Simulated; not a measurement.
**PtSe₂: 5 runs along one coordinate**

System: PtSe₂ (Cm, 3 atoms in the cell).
Method: DFT PBE+D3(BJ), scalar-relativistic, plane waves, PAW, PAW set soft_1, no spin polarisation.

The 5 runs differ only in the geometry, by a shift of atoms along one path in a fixed cell. The shift s is measured from run 3: Se3 moves along the Cartesian direction (0.00, 1.00, 0.00), and Se2 with it in fixed proportion. The structure derives from an entry of the Crystallography Open Database.

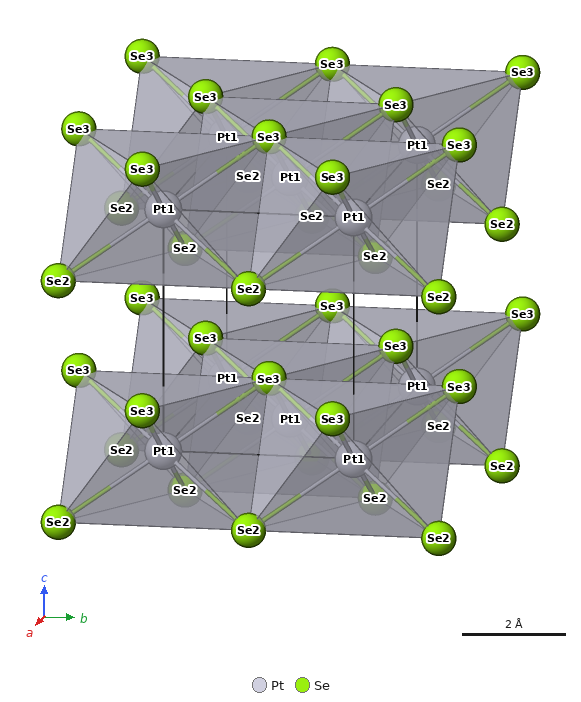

Figure 1. The structure of run 3 (polyhedral view of the cell 2 times as large as that of the calculation, set on its symmetry axes, seen slightly off an axis; polyhedra are completed across the faces of the cell; atoms are numbered from 1 in the order of the input).

## Input of run 3
```yaml
crystal:
  lattice:
    - [3.771503115, 0.0, 0.0]
    - [-1.8857515575, 3.266217508, 0.0]
    - [0.0, 0.0, 4.8219239451]
  atoms:
    - { symbol: Pt, position: [-0.0033091172, -0.0066182343, 0.0] }
    - { symbol: Se, position: [0.3420130982, 0.6840261964, 0.2655211092] }
    - { symbol: Se, position: [0.6661614952, 0.3323229903, 0.7344788908] }
basis:
  ecutwfc: 420
kpoints:
  mp_grid: { grid: [12, 12, 8] }
hamiltonian:
  xc: pbe
  pseudopotentials: { kind: paw, paw: { folder: soft_1 } }
  dispersion: d3bj
scf:
  occupations: { method: gaussian, width: 0.15 }
output:
  forces: true
  stress: true
  eigenvalues: true
```

Command:
```bash
dft run input.yaml --threads 1 --pin off --max-ram 2048MiB --backend cpu --events-out ev --progress --plain --runs-dir out
```

Lattice vectors (Å) and fractional positions of run 3:
```
   3.771503    0.000000    0.000000
  -1.885752    3.266218    0.000000
   0.000000    0.000000    4.821924
Pt -0.003309 -0.006618  0.000000
Se  0.342013  0.684026  0.265521
Se  0.666161  0.332323  0.734479
```

Run 2 differs from it as follows:
```diff
-    - { symbol: Se, position: [0.3420130982, 0.6840261964, 0.2655211092] }
-    - { symbol: Se, position: [0.6661614952, 0.3323229903, 0.7344788908] }
+    - { symbol: Se, position: [0.3466055664, 0.6932111328, 0.2655211092] }
+    - { symbol: Se, position: [0.661569027, 0.323138054, 0.7344788908] }
```

## Results, with one run withheld

```tsv
run	shift s of Se3 (Å)	free energy per atom, from the lowest run given (meV)	pressure (GPa)	force along the path (eV/Å)
1	−0.0600	16.86	0.77	1.072
2	−0.0300	?	?	?
3	0.0000	1.86	0.21	0.393
4	0.0300	0.00	0.15	−0.028
5	0.0600	2.58	0.23	−0.495
```

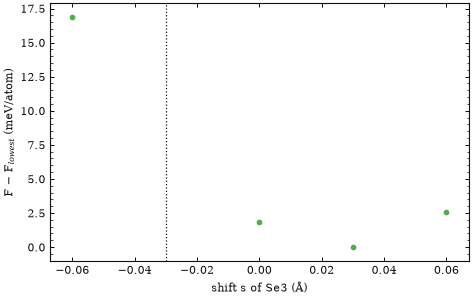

Figure 2. Free energy per atom of the runs given; the dotted line marks run 2.

Fit the runs given and predict run 2.

A quadratic polynomial in the coordinate, fitted to the 4 runs given, misses them by at most 0.15 meV per atom. With x = s − 0.0075, it reads F = 0.97585 − 86.482 x + 2209.1 x² (meV per atom). At run 2 it gives 7.33 meV per atom, and the run itself gives 7.67. The slope of the fit gives a force −dF/ds of 0.756 eV/Å along the path (summed over the atoms that move), and the printed forces give 0.759 eV/Å. The fit has its minimum at s = 0.0271 Å.

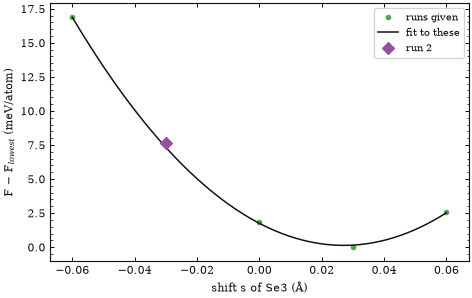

Figure 3. The fit and the withheld run.

## Output, shortened to warnings, some set-up lines, iterations and results (run 2)
```
Basis set: ecut = 420 eV, 1169 PW (Γ), exchange–correlation on 54×54×72 points (8 copies of the dense FFT grid, shifted against one another)
Symmetry: 2 space group operations
k-points: 320 of 1152 (time reversal used)
Initial density: superposition of atomic densities (chi_scale 0.1, normalization cell, long waves kept (reshape's long-wave potential 0.01 eV rms))
[...]
SCF iter   1: F=—  HF=-23465.549818 eV  |F-HF|=—  |Δ(HF+E_count)|=         —  Δρ=4.79e-2  dr2=6.67e-1  ethr=3.10e-3  ⟨swp⟩=5.2  Hψ=35088  notcnv=0
SCF iter   2: F=—  HF=-23465.451545 eV  |F-HF|=—  |Δ(HF+E_count)|=   9.83e-2  Δρ=2.48e-2  dr2=2.18e-1  ethr=1.33e-3  ⟨swp⟩=2.0  Hψ=13513  notcnv=0  defer=170
SCF iter   3: F=—  HF=-23465.415304 eV  |F-HF|=—  |Δ(HF+E_count)|=   3.62e-2  Δρ=8.21e-3  dr2=3.48e-2  ethr=4.36e-4  ⟨swp⟩=2.0  Hψ=10996  notcnv=0  defer=170
SCF iter   4: F=—  HF=-23465.410162 eV  |F-HF|=—  |Δ(HF+E_count)|=   5.14e-3  Δρ=1.57e-3  dr2=3.58e-3  ethr=6.95e-5  ⟨swp⟩=3.0  Hψ=18525  notcnv=0  defer=170
SCF iter   5: F=—  HF=-23465.410083 eV  |F-HF|=—  |Δ(HF+E_count)|=   7.95e-5  Δρ=8.05e-4  dr2=8.16e-4  ethr=7.17e-6  ⟨swp⟩=2.0  Hψ=16140  notcnv=0  defer=170
SCF iter   6: F=—  HF=-23465.409882 eV  |F-HF|=—  |Δ(HF+E_count)|=   2.01e-4  Δρ=3.01e-4  dr2=9.88e-5  ethr=1.63e-6  ⟨swp⟩=2.0  Hψ=16160  notcnv=0  defer=170
SCF iter   7: F=—  HF=-23465.409906 eV  |F-HF|=—  |Δ(HF+E_count)|=   2.36e-5  Δρ=7.67e-5  dr2=4.86e-6  ethr=1.98e-7  ⟨swp⟩=2.0  Hψ=13059  notcnv=0  defer=170
SCF iter   8: F=—  HF=-23465.409908 eV  |F-HF|=—  |Δ(HF+E_count)|=   1.85e-6  Δρ=3.35e-5  dr2=1.06e-6  ethr=9.71e-9  ⟨swp⟩=2.0  Hψ=16199  notcnv=0  defer=170
SCF iter   9: F=—  HF=-23465.409908 eV  |F-HF|=—  |Δ(HF+E_count)|=   4.57e-7  Δρ=1.26e-5  dr2=1.28e-7  ethr=2.13e-9  ⟨swp⟩=2.0  Hψ=13446  notcnv=0  defer=170
SCF iter  10: F=-23465.409908 eV  HF=-23465.409908 eV  |F-HF|=1.52e-8  |Δ(HF+E_count)|=   4.53e-8  Δρ=6.00e-6  dr2=2.42e-8  ethr=2.00e-10  ⟨swp⟩=6.8  Hψ=39544  notcnv=0
SCF 1 converged in 10 iterations: F = -23465.409908 eV  dr2 = 2.42e-8
SCF converged after 10 iterations
Free energy (F): -23465.409908 eV
Harris-Foulkes:  -23465.409908 eV  (|F-HF|=1.52e-8)
Internal energy: -23465.400818 eV  (E = F + TS)
E sigma→0 (E₀):  -23465.405363 eV
Entropy (-TS):   -0.009090 eV (-3.030 meV/atom)
Fermi energy:    13.308767 eV
--- Per-component energies (eV) ---
  E_band       = -953.873977
  E_kinetic    = 818.136436
  E_local      = -6889.955954  (includes V_loc(G=0)·N_el)
  E_nonlocal   = -503.893878
  E_hartree    = 3385.146080
  E_xc         = -403.126818
  E_vxc        = -453.049594  (∫ρ·V_xc dr)
  E_paw        = -13744.707730  (= ΣΔE_a)
  E_vpaw       = -695.402488  (= ΣTr[D̂ρ^β])
  E_aug_tail   = 0.000365  (compensation charges beyond the density's cutoff)
  E_ewald      = -6125.528633
  E_disp       = -1.470684  (pairwise vdW)
  E_smearing   = -0.009090  (= −TS)
  E_closure    = -0.000000  (closes the sum)
  Σ components = -23465.409908   (vs F -23465.409908, Δ=0.00e0)
--- Forces (eV/Å), atoms counted from 1 ---
  atom   1  Pt     0.00000000     0.62835405    -0.08195765
  atom   2  Se    -0.00000000    -0.69363625     0.11684038
  atom   3  Se     0.00000000     0.06528262    -0.03489949
  max |Σ_I F_I| component: 1.68e-5 eV/Å
--- Stress (GPa, compression-positive) ---
        1.436318      -0.000000      -0.000000
       -0.000000      -0.547324      -2.195623
       -0.000000      -2.195625       0.387175
  P = ⅓ Tr σ = 0.4254 GPa (4.254 kbar)
```

Notes: Spin–orbit coupling is left out, which matters for Pt.

Cost: 5 timed runs behind this (PBE+D3(BJ) single point; inputs of 3 atoms) needed 58 s of wall time each, on one thread of Arm Neoverse V1. The hosts were shared, so the times are rough. The program was a development build.
